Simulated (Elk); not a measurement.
# GaP: ε₂ on two meshes of k-points

GaP in the cubic space group F4̄3m; a = 5.451 Å. Two runs with PBEsol in Elk differ in the mesh of k-points alone. The plot shows ε₂, with Lorentzian lines of 0.20 eV full width.

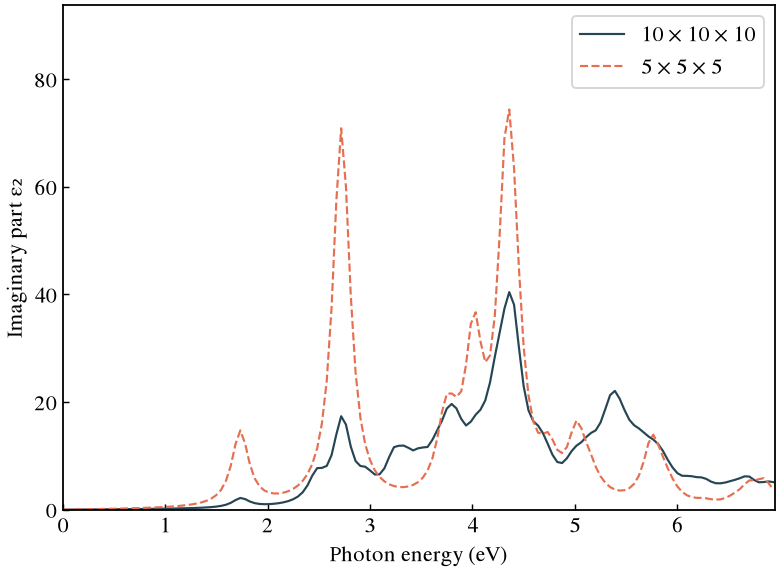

The two curves differ by up to 72 % of the tallest peak. The coarse mesh has peaks at 1.7, 2.7, 4.0 and 4.4 eV where the fine one gives less than two thirds of the height. With few points each transition shows as a line of its own, so such peaks belong largely to the sampling, not to the crystal. The finer curve still shows ripples too, so it isn't settled either. The dielectric constant ε∞ changes as well, from 16.34 to 11.49.

Unless a measurement is named, the values are calculated.

Measured cost of this study's runs, whether or not they are used above (Elk, PBEsol, LAPW, GaP, 2 atoms), all on 4 threads of Arm Neoverse V2, shared host:

| run | k-mesh | wall time |
| --- | --- | --- |
| SCF | 10×10×10 | 13 s |
| independent-particle spectrum | 10×10×10 | 0.82 s |
| SCF | 5×5×5 | 3.8 s |
| independent-particle spectrum | 5×5×5 | 0.28 s |

Each time is that of one step. Some steps read the files of earlier runs, which need not all be listed here.
